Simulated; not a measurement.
**PbSe (Clausthalite, Fm-3m): from the cell to its phonons**

The cell of PbSe (Clausthalite, Fm-3m) is at rest. What are its phonons?

Method: DFT PBE, scalar-relativistic, plane waves, norm-conserving pseudopotentials.

In doubt: the program warns that the response may not be converged on this k-mesh (step 2), which bears on the force constants and all frequencies.

### Step 1. Set-up

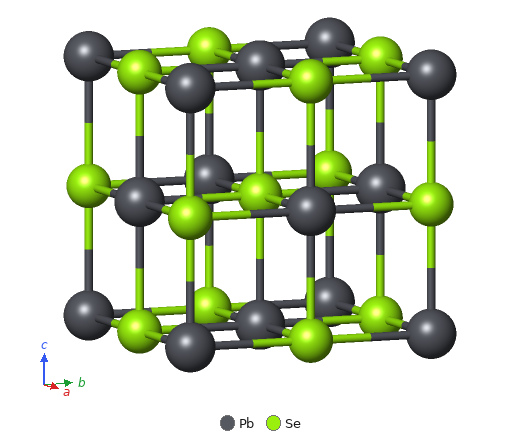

The starting structure, seen slightly off an axis (lead dark grey, selenium green). This picture shows the conventional cell, with its axes. Some periodic images of atoms are drawn too.

### Step 2. Zone-centre response

The cell comes from relaxations at this level that are not shown. The zone centre is the only wavevector solved here; it holds the modes that light can see, as far as symmetry allows. The response to a homogeneous field gives the Born charges and the dielectric tensor, and its change with displacement the Raman tensors.

Contents of input.yaml:

```yaml
crystal:
  lattice:
    - [0.0, 3.1093061172, 3.1093061172]
    - [3.1093061172, 0.0, 3.1093061172]
    - [3.1093061172, 3.1093061172, 0.0]
  atoms:
    - { symbol: Pb, position: [0.0, 0.0, 0.0] }
    - { symbol: Se, position: [0.5, 0.5, 0.5] }
kpoints:
  mp_grid: { grid: [16, 16, 16] }
hamiltonian:
  xc: pbe
  pseudopotentials: { kind: nc }
scf:
  occupations: { method: fixed }
output:
  eigenvalues: true
phonons:
  method: dfpt
  dielectric: true
  rigid_motions: translations
  raman: true
```

On the command line:

```
> dft run input.yaml --threads 4 --pin off --max-ram 10240MiB --backend cpu --events-out ev --progress --plain --runs-dir out
```

Numbers of over 12 decimals in the logs are rounded to 6 here.

What it wrote:

```text
Engine: dft, x86_64-unknown-linux-gnu
Pseudopotentials: kind: nc
Pseudopotential: Pb, nc, valence charge 14, recommended cutoff 850 eV (normal), Pb.nc.paw
Pseudopotential: Se, nc, valence charge 16, recommended cutoff 1170.089609 eV (normal), Se.nc.paw
Functional definition: PBE
  parameter kappa = 0.804
  parameter beta = 0.066725
  exchange = pbe_x(kappa = kappa, mu = beta*pi^2/3)
  correlation = pbe_c(beta = beta)
Crystal: 2 atoms, lattice volume = 60.120 Å³
Basis set: ecut = 1170.089609 eV, 5577 PW (Γ), exchange–correlation on 100×100×100 points (8 copies of the dense FFT grid, shifted against one another)
Bands: 19, of which v1, the nominal top of the filled ones, is band 15 counted from 1 (14 counted from 0)
Symmetry: 48 space group operations
k-points: 349 of 4096 (irreducible under 8 space group operations, time reversal used)
Non-local potential: Pb, projectors of the file, l = 0: 3, l = 1: 3, l = 2: 2, l = 3: 1
Non-local potential: Se, projectors of the file, l = 0: 2, l = 1: 2, l = 2: 2
Initial density: superposition of atomic densities (chi_scale 0.1, normalization cell, long waves kept (reshape's long-wave potential 0.00 eV rms))
Initial wavefunctions: pseudopotential atomic-orbital guess
Functional: x = pbe(κ = 0.804, μ = 0.219515), c = pbe(β = 0.066725)
SCF iter   1: F=—  HF=-5554.924963 eV  |F-HF|=—  |Δ(HF+E_count)|=         —  Δρ=2.10e-2  dr2=4.09e-1  ethr=3.10e-3  ⟨swp⟩=8.1  Hψ=32909  notcnv=0  defer=607
preconditioner: auto → none  [insulator: Δε(μ)=0.618 eV  Ē_g=15.089 eV  n_scr=14 (ndim 8)  ℏωp=21.4 eV  f_vac=0.001  ε∞_Penn≈3.0]
SCF iter   2: F=—  HF=-5554.842167 eV  |F-HF|=—  |Δ(HF+E_count)|=   8.28e-2  Δρ=9.51e-3  dr2=5.23e-2  ethr=1.36e-3  ⟨swp⟩=5.5  Hψ=16257  notcnv=0  defer=653
SCF iter   3: F=—  HF=-5554.831565 eV  |F-HF|=—  |Δ(HF+E_count)|=   1.06e-2  Δρ=4.03e-3  dr2=1.07e-2  ethr=1.74e-4  ⟨swp⟩=6.3  Hψ=18591  notcnv=0  defer=679
SCF iter   4: F=—  HF=-5554.832363 eV  |F-HF|=—  |Δ(HF+E_count)|=   7.98e-4  Δρ=1.33e-3  dr2=9.40e-4  ethr=3.58e-5  ⟨swp⟩=4.0  Hψ=13074  notcnv=0  defer=679
SCF iter   5: F=—  HF=-5554.832556 eV  |F-HF|=—  |Δ(HF+E_count)|=   1.93e-4  Δρ=2.25e-4  dr2=3.05e-5  ethr=3.13e-6  ⟨swp⟩=4.2  Hψ=14375  notcnv=0  defer=680
SCF iter   6: F=—  HF=-5554.832484 eV  |F-HF|=—  |Δ(HF+E_count)|=   7.22e-5  Δρ=3.43e-5  dr2=2.88e-7  ethr=1.02e-7  ⟨swp⟩=4.0  Hψ=14819  notcnv=0  defer=675
SCF iter   7: F=—  HF=-5554.832484 eV  |F-HF|=—  |Δ(HF+E_count)|=   1.89e-8  Δρ=9.09e-6  dr2=2.01e-8  ethr=9.61e-10  ⟨swp⟩=4.7  Hψ=16945  notcnv=0  defer=678
SCF iter   8: F=—  HF=-5554.832484 eV  |F-HF|=—  |Δ(HF+E_count)|=   8.39e-9  Δρ=9.98e-7  dr2=2.45e-10  ethr=6.69e-11  ⟨swp⟩=3.8  Hψ=14853  notcnv=0  defer=686
SCF iter   9: F=-5554.832484 eV  HF=-5554.832484 eV  |F-HF|=1.82e-11  |Δ(HF+E_count)|=  1.66e-10  Δρ=2.23e-7  dr2=2.30e-11  ethr=1.00e-12  ⟨swp⟩=22.9  Hψ=82783  notcnv=0
SCF 1 converged in 9 iterations: F = -5554.832484 eV  dr2 = 2.30e-11
DFPT response loops at Γ: preconditioner auto → none (the input reference at scf.mixing.eps_inf says where Resta's filter doesn't serve); β = 0.50; Broyden in place of MSR1
── the response to a field inside a basis, on 16×16×16 k-points: an SCF that follows is theirs, and a resumed run solves both again ──
Bands: 16, of which v1, the nominal top of the filled ones, is band 15 counted from 1 (14 counted from 0)
k-points: 408
Initial density: handed on by an earlier stage of this run
Initial wavefunctions: pseudopotential atomic-orbital guess (no wavefunctions were taken with the density)
Eigensolver: Dense (408 Hₖ)
SCF iter   1: F=—  HF=-5554.824456 eV  |F-HF|=—  |Δ(HF+E_count)|=         —  Δρ=5.49e-5  dr2=3.15e-7  ethr=1.00e-1
preconditioner: auto → none  [insulator: Δε(μ)=0.460 eV  Ē_g=13.256 eV  n_scr=14 (ndim 8)  ℏωp=21.4 eV  f_vac=0.028  ε∞_Penn≈3.6]
SCF iter   2: F=—  HF=-5554.824457 eV  |F-HF|=—  |Δ(HF+E_count)|=   1.14e-6  Δρ=2.79e-5  dr2=8.52e-8  ethr=1.05e-9
SCF iter   3: F=—  HF=-5554.824458 eV  |F-HF|=—  |Δ(HF+E_count)|=   4.12e-7  Δρ=4.02e-6  dr2=2.20e-8  ethr=2.84e-10
SCF iter   4: F=—  HF=-5554.824458 eV  |F-HF|=—  |Δ(HF+E_count)|=   6.48e-9  Δρ=7.62e-7  dr2=1.08e-10  ethr=7.34e-11
SCF iter   5: F=-5554.824458 eV  HF=-5554.824458 eV  |F-HF|=6.37e-12  |Δ(HF+E_count)|=  1.75e-10  Δρ=1.51e-7  dr2=6.39e-12  ethr=1.00e-12
SCF 1 converged in 5 iterations: F = -5554.824458 eV  dr2 = 6.39e-12
DFPT response loops at Γ: mixed as the last ones told, above
DFPT response loops at Γ: mixed as the last ones told, above
WARN: field response: ε∞ stands inside a basis, on 16×16×16 points; the force constants stand on the 16×16×16 k-mesh, whose period is 13.64 times the interband length at k = (0.0000, 0.0000, -0.5000), direct gap 0.438 eV, under 14: take them and everything formed from them as unconverged, and compare with a denser kpoints.mp_grid
SCF converged after 9 iterations
Free energy (F): -5554.832484 eV
Harris-Foulkes:  -5554.832484 eV  (|F-HF|=1.82e-11)
Internal energy: -5554.832484 eV  (E = F + TS)
E sigma→0 (E₀):  -5554.832484 eV
Fermi energy:    8.685615 eV
--- Per-component energies (eV) ---
  E_band       = -430.177152
  E_kinetic    = 3108.711019
  E_local      = -3979.263508  (includes V_loc(G=0)·N_el)
  E_nonlocal   = -1559.701318
  E_hartree    = 1391.395390
  E_xc         = -1551.395645
  E_vxc        = -782.714086  (∫ρ·V_xc dr)
  E_ewald      = -2964.578421
  E_smearing   = -0.000000  (= −TS)
  E_closure    = 0.000000  (closes the sum)
  Σ components = -5554.832484   (vs F -5554.832484, Δ=0.00e0)
--- Band table (eV; the first three rows and the last of 349) ---
  k-point 0: bands = [... 11 lower, 2.3411, 7.0491, 7.0491, 7.0491, 13.3293, 13.3293, 13.3293, 15.3407]
  k-point 1: bands = [... 11 lower, 2.2530, 7.0585, 7.0585, 7.1103, 13.0086, 13.1487, 13.1487, 15.2683]
  k-point 2: bands = [... 11 lower, 2.0093, 7.0869, 7.0869, 7.2750, 12.3288, 12.7135, 12.7135, 15.1516]
  k-point 348: bands = [... 11 lower, 0.8686, 4.8360, 4.8360, 8.0132, 10.6475, 13.6307, 13.6307, 16.3679]
--- Phonons (Γ-DFPT): 2 representative perturbations + reference, on 349 of 4096 k-points (Σ response iterations 8) ---
  k mesh reduced under 8 symmetry operations, with k and −k counted as one. Each operation leaves every solved perturbation unchanged. A smaller set is not considered because the run solves the response to a homogeneous field
  ASR residual: 5.282e-4 → 0.000e0 eV/Å²; symmetrization residual: 6.399e-5 eV/Å²
  ASR residual per site (eV/Å²): 5.28e-4 3.27e-4
  Γ frequencies (cm⁻¹): 0.00 0.00 0.00 31.55 31.55 31.55
  ε∞ (high-frequency dielectric tensor):
       19.998339    -0.000000     0.000000
       -0.000000    19.998339    -0.000000
        0.000000    -0.000000    19.998339
  ε⁰ (static dielectric tensor: ions relaxed, cell fixed):
      351.307243     0.000000     0.000000
        0.000000   351.307243    -0.000000
        0.000000    -0.000000   351.307243
  ε⁰ − ε∞ (ionic part):
      331.308904     0.000000     0.000000
        0.000000   331.308904     0.000000
        0.000000     0.000000   331.308904
  softest optical mode at Γ: 31.55 cm⁻¹; the repairs (sum rule, projections) moved no ω² at Γ by more than (1.56 cm⁻¹)²
  Born effective charges Z* (e; rows j = field, columns β = displacement):
    site 0:
         4.80043    0.00000    0.00000
        -0.00000    4.80043    0.00000
         0.00000    0.00000    4.80043
    site 1:
        -4.80043   -0.00000   -0.00000
         0.00000   -4.80043   -0.00000
        -0.00000   -0.00000   -4.80043
  Z* charge neutrality: 3.302e-4 e pre-enforcement
  solved inside a basis spanned on kpoints, on 16×16×16 k-points transformed towards the longest dipole: ε∞ is read to err by 8.7e-2, Z* by 3.5e-2 e (field_mesh: kpoints solves on kpoints); Z* is corrected for what the basis lacks
  Raman tensors (in the event stream and the table raman_tensors.tsv): an entry may err by 2.3e-2 Å², one of the second-order susceptibility by 8.5e-18 pm/V (basis, points and sum rule); their sum over the sites missed zero by 8.364e-20 Å² ahead of its enforcement
  optical modes at Γ without the LO–TO term, one row a degenerate level:
      ω (cm⁻¹)  modes    IR ((D/Å)²/amu)  static Raman (Å⁴/amu)  depolarisation
         31.55      3            27.8940                 0.0000               —
  optical modes at Γ + LO–TO along q̂ = [1.0000, 0.0000, 0.0000]:
      ω (cm⁻¹)  modes    IR ((D/Å)²/amu)  static Raman (Å⁴/amu)  depolarisation
         31.55      2            18.5960                 0.0000               —
        132.25      1             9.2980                 0.0000               —
  optical modes at Γ + LO–TO along q̂ = [0.0000, 1.0000, 0.0000]:
      ω (cm⁻¹)  modes    IR ((D/Å)²/amu)  static Raman (Å⁴/amu)  depolarisation
         31.55      2            18.5960                 0.0000               —
        132.25      1             9.2980                 0.0000               —
  optical modes at Γ + LO–TO along q̂ = [0.0000, 0.0000, 1.0000]:
      ω (cm⁻¹)  modes    IR ((D/Å)²/amu)  static Raman (Å⁴/amu)  depolarisation
         31.55      2            18.5960                 0.0000               —
        132.25      1             9.2980                 0.0000               —
```

Elapsed: 15 min, on 4 threads of Intel Xeon Platinum 8488C (Sapphire Rapids), shared host; peak memory 6.3 GiB; 57 min of CPU time.

This step gave:

- gap on the k-mesh: 0.4382 eV
- volume per atom: 30.06 Å³
- sum-rule residual before enforcement: 5.28e-4 eV/Å²
- miss of the charge sum rule: 3.30e-4 e
- estimated error of the dielectric tensor: 0.08673
- estimated error of the Born charges: 0.03475 e
- point group: m-3m
- highest optical mode at the zone centre (no LO-TO term): 31.55 cm⁻¹
- lowest optical zone-centre mode: 31.55 cm⁻¹
- mean high-frequency dielectric constant: 20.00
- largest Born charge (third of the trace): 4.800 e
- mean static dielectric constant: 351.3
- top of the zone-centre spectrum with the field: 132.2 cm⁻¹

Without the LO-TO term. Patterns of degenerate modes are one choice out of their space. The modes at Γ (shares of kinetic energy by element, %):

```csv
mode,frequency (cm⁻¹),symmetry,Pb %,Se %
1,0.0,acoustic,72,28
2,0.0,acoustic,72,28
3,0.0,acoustic,72,28
4,31.6,T1u,28,72
5,31.6,T1u,28,72
6,31.6,T1u,28,72
```

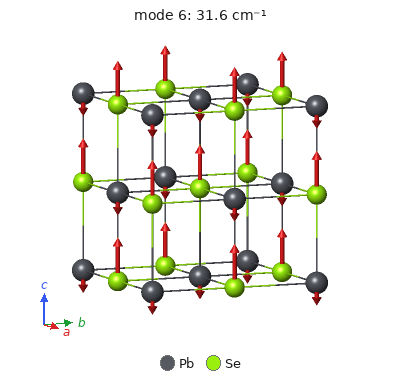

Displacement patterns of mode 6 at Γ; arrows are exaggerated. Some periodic images of atoms are drawn too.

Optical modes at the zone centre, without and with the macroscopic field of the longitudinal modes; each column is sorted by frequency, so a row need not hold one and the same mode. Modes with and without the field, by row:

| rank among optical modes | no field (cm⁻¹) | q along (1, 0, 0) (cm⁻¹) |
| --- | --- | --- |
| 1 | 31.6 | 31.6 |
| 2 | 31.6 | 31.6 |
| 3 | 31.6 | 132.2 |

Born charge (rows field, columns displacement) (e), principal values of the symmetric part by kind of site:

```
atom  atoms with these values    low  middle   high   mean
 Pb1                        1   4.80    4.80   4.80   4.80
 Se2                        1  -4.80   -4.80  -4.80  -4.80
```

In full for Se2:

```
-4.80  0.00  0.00
 0.00 -4.80  0.00
 0.00  0.00 -4.80
```

High-frequency dielectric tensor:

```
20.00  0.00  0.00
 0.00 20.00  0.00
 0.00  0.00 20.00
```

Static dielectric tensor (ions relaxed, fixed cell):

```
351.3   0.0   0.0
  0.0 351.3   0.0
  0.0   0.0 351.3
```

Transverse modes. Lines of the infrared spectrum (strongest = 100):

```csv
position (cm⁻¹),label,relative intensity
32,T1u,100
```

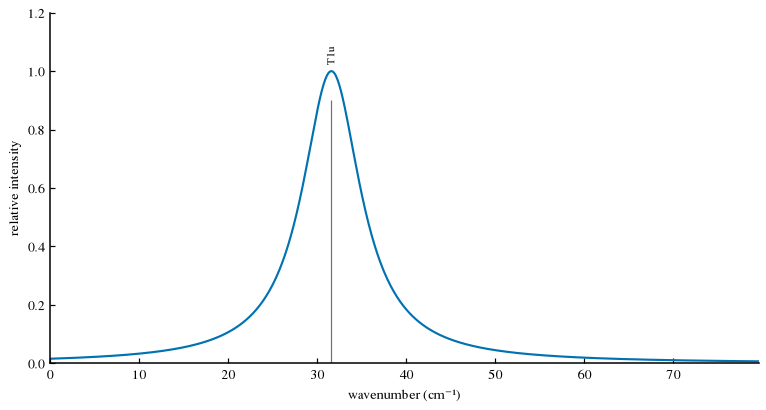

The infrared spectrum, broadened with Lorentzians of width 8 cm⁻¹; bars mark the lines.

Before it was imposed, the acoustic sum rule was missed by 5.3e-4 eV/Å² and the charge sum rule by 3.3e-4 e. Small misses are needed for a sound result but don't prove that mesh and cutoff are converged. The lowest optical mode is real, 31.6 cm⁻¹.

The log warns of the k mesh: “the force constants stand on the 16×16×16 k-mesh, whose period is 13.64 times the interband length at k = (0.0000, 0.0000, -0.5000), direct gap 0.438 eV, under 14: take them and everything formed from them as unconverged”.

### Step 3. Isotope substitution, element Pb, natural mass 207.2 amu

An isotope changes the mass and not the force constants, so no new electronic calculation is needed; the shifts show which modes move this element.

The same force constants with the mass of Pb changed from 207.200 to 203.973 u (phonopy, no LO-TO term). Both lists are sorted by frequency; levels can cross, so a row need not hold one and the same mode. Modes under 3 cm⁻¹ are left out. Isotope shifts, by row:

```
    q  rank  natural mass (cm⁻¹)  changed mass (cm⁻¹)
0 0 0     4                31.55                31.62
0 0 0     5                31.55                31.62
0 0 0     6                31.55                31.62
```

A mode of this element alone would shift by +0.79 %. The highest zone-centre frequency without the field goes from 31.6 to 31.6 cm⁻¹ (+0.2 %). The product of the frequency ratios over all optical modes at Γ is 1.007; the product rule, (m/m′)^(3k/2) (M′/M)^(3/2) with k = 1 such atoms and M the mass of the cell, gives 1.007.

### Step 4. Another isotope, element Se, natural mass 78.971 amu

The same for Se, from 78.97 to 81.92 u.

A mode of this element alone would shift by -1.81 %. The highest zone-centre frequency without the field goes from 31.6 to 31.1 cm⁻¹ (-1.3 %). The product of the frequency ratios over all optical modes at Γ is 0.962; the product rule, (m/m′)^(3k/2) (M′/M)^(3/2) with k = 1 such atoms and M the mass of the cell, gives 0.961.

### Step 5. What came out

| Property | Result |
| --- | --- |
| space group (within 0.01 Å) | Fm-3m |
| volume per atom | 30.1 Å³ |
| gap on the k-mesh | 0.438 eV |
| highest optical mode at the zone centre (no LO-TO term) | 31.6 cm⁻¹ |
| top of the zone-centre spectrum with the field | 132 cm⁻¹ |
| lowest optical zone-centre mode | 31.6 cm⁻¹ |
| mean high-frequency dielectric constant | 20.0 |
| mean static dielectric constant | 351 |
| largest Born charge (third of the trace) | 4.80 e |
| imaginary modes at Γ (the only wavevector solved) | none |

In words: The structure is stable against zone-centre distortions, since no mode there is imaginary; other wavevectors were not solved, so zone-boundary instabilities are untested. Without the field, the optical modes at Γ form one degenerate level at 32 cm⁻¹. No dispersion was computed. The highest mode in this list at Γ, 31.6 cm⁻¹, is mostly motion of Se (72 % of the kinetic energy). With the macroscopic field of the longitudinal modes the top of the zone-centre spectrum lies at 132 cm⁻¹, against 32 cm⁻¹ without it. Lattice motion raises the mean dielectric constant from 20.00 to 351.3. The strongest infrared line is at 32 cm⁻¹. No mode is Raman active to first order. With the field response the log warns that the k mesh is coarse for the force constants too, so the frequencies may not be converged. Spin-orbit coupling is left out, which can matter for the heavy elements here. These are harmonic frequencies at zero temperature: anharmonic shifts, linewidths and thermal expansion are left out.

[Logs are printed without paths, hosts, clocks, repeated set-up lines and the standing remarks that a program may print on its own settings, such as how far it seeks lower states.]

[Hosts, paths, dates, database ids (printed as entryN), source tags and the programs' standing remarks are cut or masked in the printed files.]
